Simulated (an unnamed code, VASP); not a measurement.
# AlH3 (AlH3 (R-3c)) in two plane-wave programs

Wanted: the spread between two codes on one cell, functional and k mesh. The structure shown is the end of the unnamed-code relaxation below.

Main program and level: unnamed code; plane waves, with VASP 6.6.1 beside it; single point at PBEsol.

### 1. Starting point

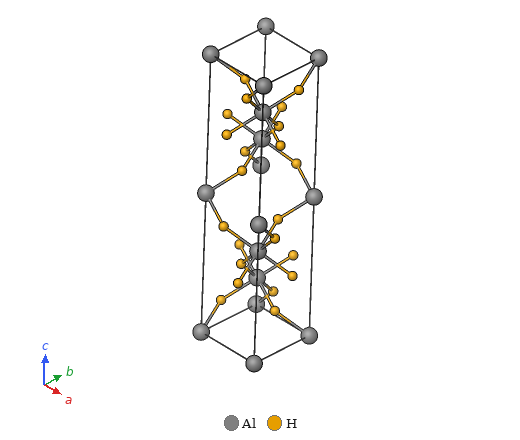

The cell as given, slightly off an axis (aluminium grey, hydrogen orange). This picture shows the conventional cell, with its axes. Bonds to atoms that aren't drawn are left out. Some periodic images of atoms are drawn too.

### 2. The unnamed code: relaxation, PBEsol

The unnamed code runs on its default PAW (the set named soft_2) files.

This run makes the geometry at which the two programs are then compared.

Input file input.yaml:

```yaml
crystal:
  lattice:
    - [2.2037024, 1.2723082, 3.9035311]
    - [-2.2037024, 1.2723082, 3.9035311]
    - [0.0, -2.5446163, 3.9035311]
  atoms:
    - { symbol: Al, position: [0.5, 0.5, 0.5] }
    - { symbol: Al, position: [0.0, 0.0, 0.0] }
    - { symbol: H, position: [0.38261977, 0.75, 0.11738023] }
    - { symbol: H, position: [0.75, 0.11738023, 0.38261977] }
    - { symbol: H, position: [0.88261977, 0.61738023, 0.25] }
    - { symbol: H, position: [0.25, 0.88261977, 0.61738023] }
    - { symbol: H, position: [0.61738023, 0.25, 0.88261977] }
    - { symbol: H, position: [0.11738023, 0.38261977, 0.75] }
basis:
  ecutwfc: 420
  xc_grid: 2
hamiltonian:
  xc: pbesol
kpoints:
  mp_grid: { grid: [8, 8, 8] }
scf:
  occupations: { method: fixed }
  max_iter: 100
relax:
  f_tol: 0.005
  max_steps: 60
  cell: {}
output:
  forces: true
  stress: true
checkpoint:
  write: "../cell.run"
  compress: false
  write_wavefunctions: false
  write_every: 100000
```

Command:

```bash
dft run input.yaml --threads 2 --pin off --max-ram 3768MiB --backend cpu --events-out ev --progress --plain --runs-dir out
```

Numbers of over 12 decimals in the logs are rounded to 6 here.

The log of the run:

```text
Engine: dft, x86_64-unknown-linux-gnu
Pseudopotentials: kind: paw
Pseudopotential: Al, paw, valence charge 3, recommended cutoff 420 eV (normal), Al.paw
Pseudopotential: H, paw, valence charge 1, recommended cutoff 420 eV (normal), H.paw
Functional definition: PBEsol
  exchange = pbesol_x
  correlation = pbesol_c
Crystal: 8 atoms, lattice volume = 65.668 Å³
Basis set: ecut = 420 eV, 1297 PW (Γ), exchange–correlation on 64×64×64 points (8 copies of the dense FFT grid, shifted against one another)
Bands: 14, of which v1, the nominal top of the filled ones, is band 6 counted from 1 (5 counted from 0)
Symmetry: 12 space group operations
Space group: R-3c (ITA 167), of the structure as read, at distance tolerance 4.0e-5 Å
k-points: 65 of 512
Non-local potential: Al, projectors of the file, l = 0: 2, l = 1: 2, l = 2: 1
Non-local potential: H, projectors of the file, l = 0: 2, l = 1: 1
PAW form: soft (Blöchl's): semilocal exchange-correlation on the pseudo side does not see the compensation charge
PAW frozen core: Al, regenerated for the run's functional, and the local potential with it (the file was generated under x = pbe(κ = 0.804, μ = 0.219515), c = pbe(β = 0.066725))
PAW one-centre angular grid: Al, 110 points (default); XC on 64 Gauss nodes
PAW one-centre angular grid: H, 110 points (default); XC on 64 Gauss nodes
Initial density: superposition of atomic densities (neutral atoms: chi_scale 0, normalization atom), corrected by the library's trained network
Initial wavefunctions: pseudopotential atomic-orbital guess
Functional: x = pbesol(κ = 0.804, μ = 0.123457), c = pbesol(β = 0.046)
SCF iter   1: F=—  HF=-1142.985616 eV  |F-HF|=—  |Δ(HF+E_count)|=         —  Δρ=8.02e-3  dr2=2.71e-2  ethr=1.77e-3  ⟨swp⟩=4.7  Hψ=4761  notcnv=0  defer=326
preconditioner: auto → none  [insulator: Δε(μ)=2.259 eV  Ē_g=11.294 eV  n_scr=14 (ndim 8)  ℏωp=15.9 eV  f_vac=0.000  ε∞_Penn≈3.0]
SCF iter   2: F=—  HF=-1142.978670 eV  |F-HF|=—  |Δ(HF+E_count)|=   6.95e-3  Δρ=2.89e-3  dr2=3.58e-3  ethr=2.26e-4  ⟨swp⟩=1.3  Hψ=1454  notcnv=0  defer=265
SCF iter   3: F=—  HF=-1142.977734 eV  |F-HF|=—  |Δ(HF+E_count)|=   9.36e-4  Δρ=1.20e-4  dr2=9.43e-6  ethr=2.98e-5  ⟨swp⟩=2.5  Hψ=1188  notcnv=0  defer=231
automatic band count: iteration 3 solves 13 bands in place of 14: the levels show a gap, and the empty bands left out lie too high to hold charge; the band table lists the bands solved (type scf.n_extra_bands for more)
SCF iter   4: F=—  HF=-1142.977752 eV  |F-HF|=—  |Δ(HF+E_count)|=   1.84e-5  Δρ=1.99e-5  dr2=1.05e-7  ethr=7.86e-8  ⟨swp⟩=2.0  Hψ=1152  notcnv=0  defer=83
iter 5 did not close the SCF: its close was put off for the readings that it lacked (scf_convergence_deferred on its scf_iter line)
SCF iter   5: F=-1142.977752 eV  HF=-1142.977752 eV  |F-HF|=1.89e-9  |Δ(HF+E_count)|=   5.41e-8  Δρ=1.81e-6  dr2=1.81e-9  ethr=8.78e-10  ⟨swp⟩=2.2  Hψ=1150  notcnv=0  defer=83
SCF iter   6: F=-1142.977752 eV  HF=-1142.977752 eV  |F-HF|=1.91e-11  |Δ(HF+E_count)|=   2.06e-9  Δρ=1.81e-7  dr2=1.38e-11  ethr=1.51e-11  ⟨swp⟩=1.0  Hψ=2262  notcnv=0
SCF 1 converged in 6 iterations: F = -1142.977752 eV  dr2 = 1.38e-11
  greatest PAW one-centre occupation: 0.395 electrons in one spin orbital (limit 2), on the Al atom at site 1 (counted from 0), in its partial waves of l = 0
relax step   1: F+E_penalty+E_count = -1142.97775210 eV  Δ(F+E_penalty+E_count) = +0.000e0 eV  max|allowed force component| = 1.237e-1 eV/Å  Δτ_max = 0.0000 Å  P = +1.488 GPa  Ω = 65.668 Å³  (6 SCF iters, dr2 threshold 1.00e-7 eV, accepted)
[...]
relax step   2: F+E_penalty+E_count = -1142.99743578 eV  Δ(F+E_penalty+E_count) = -1.968e-2 eV  max|allowed force component| = 5.752e-2 eV/Å  Δτ_max = 0.0385 Å  P = +0.435 GPa  Ω = 65.352 Å³  energy of the carried Pulay correction = +3.939e-4 eV  (5 SCF iters, dr2 threshold 8.00e-7 eV, accepted)
[...]
relax step   3: F+E_penalty+E_count = -1143.00642653 eV  Δ(F+E_penalty+E_count) = -8.991e-3 eV  max|allowed force component| = 1.597e-2 eV/Å  Δτ_max = 0.0620 Å  P = -0.107 GPa  Ω = 63.859 Å³  energy of the carried Pulay correction = +2.283e-3 eV  (5 SCF iters, dr2 threshold 8.00e-7 eV, accepted)
[...]
relax step   4: F+E_penalty+E_count = -1143.00660255 eV  Δ(F+E_penalty+E_count) = -1.760e-4 eV  max|allowed force component| = 1.243e-3 eV/Å  Δτ_max = 0.0144 Å  P = +0.011 GPa  Ω = 64.211 Å³  energy of the carried Pulay correction = +1.834e-3 eV  (5 SCF iters, dr2 threshold 1.48e-7 eV, accepted)
[...]
relax step   5: F+E_penalty+E_count = -1143.00664125 eV  Δ(F+E_penalty+E_count) = -3.870e-5 eV  max|allowed force component| = 3.527e-4 eV/Å  Δτ_max = 0.0011 Å  P = -0.006 GPa  Ω = 64.190 Å³  energy of the carried Pulay correction = +1.861e-3 eV  (4 SCF iters, dr2 threshold 7.26e-9 eV, accepted)
[...]
relax step   6: F+E_penalty+E_count = -1143.00497950 eV  Δ(F+E_penalty+E_count) = +1.662e-3 eV  max|allowed force component| = 4.179e-4 eV/Å  Δτ_max = 0.0000 Å  P = -0.036 GPa  Ω = 64.190 Å³  stress off target by 3.68e-2 GPa  SCF on the basis re-selected at this cell (its energy is not comparable with the rows above)  (3 SCF iters)
basis re-selected at this cell: Δ(F+E_penalty+E_count) = +1.662e-3 eV, ΔP = -0.029 GPa vs the last step (what re-selecting the basis moved, of the pressure what is left beyond the Pulay correction that the steps carried, after the strain that the cell walked since its last selection, with what the two solves' SCF thresholds leave and, on support functions, any second-order correction that the steps lacked; it is no m [...]
SCF converged after 3 iterations
Free energy (F): -1143.004980 eV
Harris-Foulkes:  -1143.004980 eV  (|F-HF|=3.51e-10)
Internal energy: -1143.004980 eV  (E = F + TS)
E sigma→0 (E₀):  -1143.004980 eV
Fermi energy:    1.488964 eV
--- Per-component energies (eV) ---
  E_band       = -20.571871
  E_kinetic    = 131.066037
  E_local      = -80.631785  (includes V_loc(G=0)·N_el)
  E_nonlocal   = 28.164176
  E_hartree    = 20.122417
  E_xc         = -132.575475
  E_vxc        = -128.500545  (∫ρ·V_xc dr)
  E_paw        = -912.320870  (= ΣΔE_a)
  E_vpaw       = -10.906855  (= ΣTr[D̂ρ^β])
  E_aug_tail   = -0.007711  (compensation charges beyond the density's cutoff)
  E_ewald      = -196.860046
  E_core_change = 0.038278  (= ΣΔE_core)
  E_smearing   = -0.000000  (= −TS)
  E_closure    = -0.000000  (closes the sum)
  Σ components = -1143.004980   (vs F -1143.004980, Δ=0.00e0)
--- Forces (eV/Å), atoms counted from 1 ---
  atom   1  Al     0.00000000    -0.00000000     0.00000000
  atom   2  Al     0.00000000     0.00000000     0.00000000
  atom   3  H      0.00020893     0.00036188    -0.00000000
  atom   4  H      0.00020893    -0.00036188     0.00000000
  atom   5  H      0.00041787     0.00000000    -0.00000000
  atom   6  H     -0.00020893     0.00036188    -0.00000000
  atom   7  H     -0.00020893    -0.00036188     0.00000000
[... the rest is left out ...]
```

Wall time 10 s (2 threads of Intel Xeon Platinum 8259CL at 2.50GHz (Skylake/Cascade Lake), shared host); peak memory 0.43 GiB.

### 3. VASP: single point, PBEsol

The same cell, functional and mesh now go to VASP, with its own data sets and cutoff.

Lines of VASP's logs that name or quote its potential files are left out.

Input file INCAR:

```
SYSTEM = AlH3
PREC = Accurate
ENCUT = 400
EDIFF = 1E-06
NELM = 100
ISMEAR = 0
SIGMA = 0.01
LREAL = .FALSE.
ALGO = Normal
GGA = PS
NBANDS = 14
LORBIT = 11
LWAVE = .FALSE.
LCHARG = .FALSE.
KPAR = 2
ISIF = 2
```

Input file POSCAR:

```
AlH3
1.0
    2.1727266483      1.2544243320      3.9252272538
   -2.1727266483      1.2544243320      3.9252272538
    0.0000000000     -2.5088486138      3.9252272699
Al H
2 6
Direct
    0.5000000000      0.5000000000      0.5000000000
    0.0000000000      0.0000000000      0.0000000000
    0.4024119436      0.7500000000      0.0975880564
    0.7500000000      0.0975880564      0.4024119436
    0.9024119436      0.5975880564      0.2500000000
    0.2500000000      0.9024119436      0.5975880564
    0.5975880564      0.2500000000      0.9024119436
    0.0975880564      0.4024119436      0.7500000000
```

Input file KPOINTS:

```
Automatic mesh
0
Gamma
8 8 8
0 0 0
```

The projector-augmented-wave data sets are Al and H (PBE family, release 64).

Command:

```bash
mpirun -np 2 vasp_std
```

The log of the run:

```text
[banner, memory and clock lines left out]
running    2 mpi-ranks, on    1 nodes
 distrk:  each k-point on    1 cores,    2 groups
 distr:  one band on    1 cores,    1 groups

 POSCAR found type information on POSCAR AlH
 POSCAR found :  2 types and       8 ions
|                                                                             |
|               ----> ADVICE to this user running VASP <----                  |
|                                                                             |
|     You enforced a specific xc type in the INCAR file but a different       |
|     [... a line on the potential file left out ...]
|     I HOPE YOU KNOW WHAT YOU ARE DOING!                                     |
|                                                                             |

 LDA part: xc-table for (Slater+PW92), standard interpolation
 POSCAR, INCAR and KPOINTS ok, starting setup
 FFT: planning ... GRIDC
 FFT: planning ... GRID_SOFT
 FFT: planning ... GRID
 WAVECAR not read
 entering main loop
       N       E                     dE             d eps       ncg     rms          rms(c)
DAV:   1    -0.322739264590E+01   -0.32274E+01   -0.38098E+03  1820   0.533E+02
DAV:   2    -0.280283784762E+02   -0.24801E+02   -0.23263E+02  2386   0.925E+01
DAV:   3    -0.291844668500E+02   -0.11561E+01   -0.11530E+01  2306   0.190E+01
DAV:   4    -0.291929395898E+02   -0.84727E-02   -0.84724E-02  2162   0.196E+00
DAV:   5    -0.291931195179E+02   -0.17993E-03   -0.17993E-03  2288   0.289E-01    0.752E+00
DAV:   6    -0.283110445661E+02    0.88207E+00   -0.43525E-01  2138   0.329E+00    0.399E+00
DAV:   7    -0.279681046274E+02    0.34294E+00   -0.65572E-01  2096   0.429E+00    0.533E-01
DAV:   8    -0.279700771863E+02   -0.19726E-02   -0.13820E-02  2042   0.757E-01    0.205E-01
DAV:   9    -0.279704585213E+02   -0.38134E-03   -0.62983E-04  2282   0.155E-01    0.880E-02
DAV:  10    -0.279704544424E+02    0.40790E-05   -0.14134E-04  2018   0.595E-02    0.660E-03
DAV:  11    -0.279704555038E+02   -0.10615E-05   -0.72300E-06  2264   0.155E-02    0.416E-03
DAV:  12    -0.279704554964E+02    0.74153E-08   -0.52959E-07  1264   0.405E-03
   1 F= -.27970455E+02 E0= -.27970455E+02  d E =-.172665E-37
```

OUTCAR, selected parts (step 3):

```text
ion  position               nearest neighbor table
   1  0.500  0.500  0.500-   5 1.72   8 1.72   6 1.72   4 1.72   7 1.72   3 1.72   2 3.19   2 3.19
                             2 3.19   2 3.19   2 3.19   2 3.19
   2  0.000  0.000  0.000-   5 1.72   8 1.72   7 1.72   3 1.72   4 1.72   6 1.72   1 3.19   1 3.19
                             1 3.19   1 3.19   1 3.19   1 3.19
   3  0.402  0.750  0.098-   2 1.72   1 1.72
   4  0.750  0.098  0.402-   1 1.72   2 1.72
   5  0.902  0.598  0.250-   1 1.72   2 1.72
   6  0.250  0.902  0.598-   1 1.72   2 1.72
   7  0.598  0.250  0.902-   2 1.72   1 1.72
   8  0.098  0.402  0.750-   1 1.72   2 1.72

  LATTYP: Found a trigonal (rhomboedric) cell.
 ALAT       =     4.6585116171
 COS(alpha) =     0.5649433495

 Subroutine GETGRP returns: Found 12 space group operations
 (whereof  6 operations were pure point group operations)

The static configuration has the point symmetry S_6 .
 The point group associated with its full space group is D_3d.

 Found     65 irreducible k-points:

   k-points           NKPTS =     65   k-points in BZ     NKDIM =     65   number of bands    NBANDS=     14

   dimension x,y,z NGX =    30 NGY =   30 NGZ =   30
   dimension x,y,z NGXF=    60 NGYF=   60 NGZF=   60

   ENCUT  =  400.0 eV  29.40 Ry    5.42 a.u.   7.60  7.60  7.60*2*pi/ulx,y,z

   NELECT =      12.0000    total number of electrons

 k-points in reciprocal lattice and weights: Automatic mesh
   0.00000000  0.00000000  0.00000000       0.002
   0.12500000  0.00000000  0.00000000       0.012
   0.25000000  0.00000000  0.00000000       0.012
   0.37500000  0.00000000 -0.00000000       0.012
   0.50000000  0.00000000  0.00000000       0.006
   0.12500000  0.12500000  0.00000000       0.012
   0.25000000  0.12500000 -0.00000000       0.023
   0.37500000  0.12500000  0.00000000       0.023
   0.50000000  0.12500000  0.00000000       0.023
[...]
-0.37500000  0.50000000  0.37500000       0.012
   0.50000000  0.50000000  0.50000000       0.002

 average (electrostatic) potential at core
       1 -76.9328       2 -76.9328       3 -32.6502       4 -32.6502       5 -32.6502
       6 -32.6502       7 -32.6502       8 -32.6502

 E-fermi :   1.3836

 k-point     1 :       0.0000    0.0000    0.0000
  band No.  band energies     occupation
    ...
      2      -1.1243      2.00000
      3      -0.1688      2.00000
      4      -0.1688      2.00000
      5       1.1888      2.00000
      6       1.1888      2.00000
      7       3.6904      0.00000
      8       6.9651      0.00000
      9       7.0259      0.00000
     10       7.0259      0.00000
     11       8.3277      0.00000
    ...

 k-point     2 :       0.1250    0.0000    0.0000
  band No.  band energies     occupation
    ...
      2      -1.1850      2.00000
      3      -0.7520      2.00000
      4      -0.2574      2.00000
      5       0.9851      2.00000
      6       1.1411      2.00000
      7       4.0563      0.00000
      8       6.6850      0.00000
      9       6.7976      0.00000
     10       7.5202      0.00000
     11       7.6618      0.00000
    ...

 k-point     3 :       0.2500    0.0000    0.0000
  band No.  band energies     occupation
    ...
      2      -2.3470      2.00000
      3      -0.8461      2.00000
      4      -0.4049      2.00000
      5       0.5131      2.00000
      6       0.8789      2.00000
      7       4.6129      0.00000
      8       6.1859      0.00000
      9       6.7684      0.00000
     10       7.5041      0.00000
     11       8.5951      0.00000
    ...

  Total       -0.3009664     -0.3009664     -0.3028616     -0.0000000     -0.0000000     -0.0000000
  in kB       -7.5121289     -7.5121289     -7.5594320     -0.0000000     -0.0000000     -0.0000000
  external PRESSURE =      -7.5278966 kB  Pullay stress =       0.0000000 kB

  energy-cutoff  :      400.00
  volume of cell :       64.19
      direct lattice vectors                 reciprocal lattice vectors
     2.172726648  1.254424332  3.925227254     0.230125589  0.132863071  0.084920773
    -2.172726648  1.254424332  3.925227254    -0.230125589  0.132863071  0.084920773
     0.000000000 -2.508848614  3.925227270     0.000000000 -0.265726141  0.084920774

 POSITION                                       TOTAL-FORCE (eV/Angst)
 -----------------------------------------------------------------------------------
      0.00000      0.00000      5.88784        -0.000000     -0.000000      0.000000
      0.00000      0.00000      0.00000        -0.000000     -0.000000      0.000000
     -0.75521      1.20078      4.90653         0.003052      0.005287     -0.000000
      1.41751      0.05364      4.90653         0.003052     -0.005287      0.000000
      0.66230      1.25442      6.86915         0.006105     -0.000000     -0.000000
     -1.41751     -0.05364      6.86915        -0.003052      0.005287     -0.000000
      0.75521     -1.20078      6.86915        -0.003052     -0.005287      0.000000
     -0.66230     -1.25442      4.90653        -0.006105     -0.000000     -0.000000
 -----------------------------------------------------------------------------------
    total drift:                                0.000000      0.000000      0.000000

  FREE ENERGIE OF THE ION-ELECTRON SYSTEM (eV)
  ---------------------------------------------------
  free  energy   TOTEN  =       -27.9704554964 eV

  energy  without entropy=      -27.9704554964  energy(sigma->0) =      -27.97045550

 total charge
# of ion       s       p       d       tot
------------------------------------------
    1        0.356   0.385   0.000   0.740
    2        0.356   0.385   0.000   0.740
    3        0.583   0.006   0.000   0.589
    4        0.583   0.006   0.000   0.589
    5        0.583   0.006   0.000   0.589
    6        0.583   0.006   0.000   0.589
    7        0.583   0.006   0.000   0.589
    8        0.583   0.006   0.000   0.589
--------------------------------------------------
tot          4.211   0.806   0.000   5.017

[... 3 further parts left out ...]
```

The run ends at a pressure of -0.75 GPa, with forces up to 0.0061 eV/Å.

### 4. Differences

Known differences besides the PAW data sets themselves: fixed occupations in the unnamed code, narrow Gaussian smearing in VASP; the cutoff is 420 eV in the unnamed code and 400 eV in VASP; the unnamed code makes its cores anew for this functional, VASP keeps those of its PBE data sets; VASP leaves aspherical gradient terms in its spheres out (LASPH is not set), the unnamed code keeps them; the unnamed code's pressure holds a Pulay correction, VASP's none. Total energies have different zeros and are not compared.

Both answers:

```csv
quantity,unnamed code,VASP,difference
pressure (GPa),-0.04,-0.75,+0.72
gap on the k mesh (eV),2.393,2.395,-0.002
```

At this near-relaxed geometry the largest component of a force difference is 6 meV/Å.

### 5. Summary of results

| Property | Result |
| --- | --- |
| difference in gap on the k mesh (single point, PBEsol) | -0.0019 eV |
| difference in pressure (single point, PBEsol) | 0.72 GPa |

What this shows: The difference in pressure is 0.72 GPa (single point, PBEsol), within the 1 GPa picked in this series as the mark of a large difference. Differences of this kind measure data sets and numerical settings, not the functional's error against experiment.

[Lines on the potential files, build, host, timing and source positions are cut from VASP's logs without a mark.]

[Logs are printed without paths, hosts, clocks, repeated set-up lines and the standing remarks that a program may print on its own settings, such as how far it seeks lower states.]

[Hosts, paths, dates, database ids (printed as entryN), source tags and the programs' standing remarks are cut or masked in the printed files.]
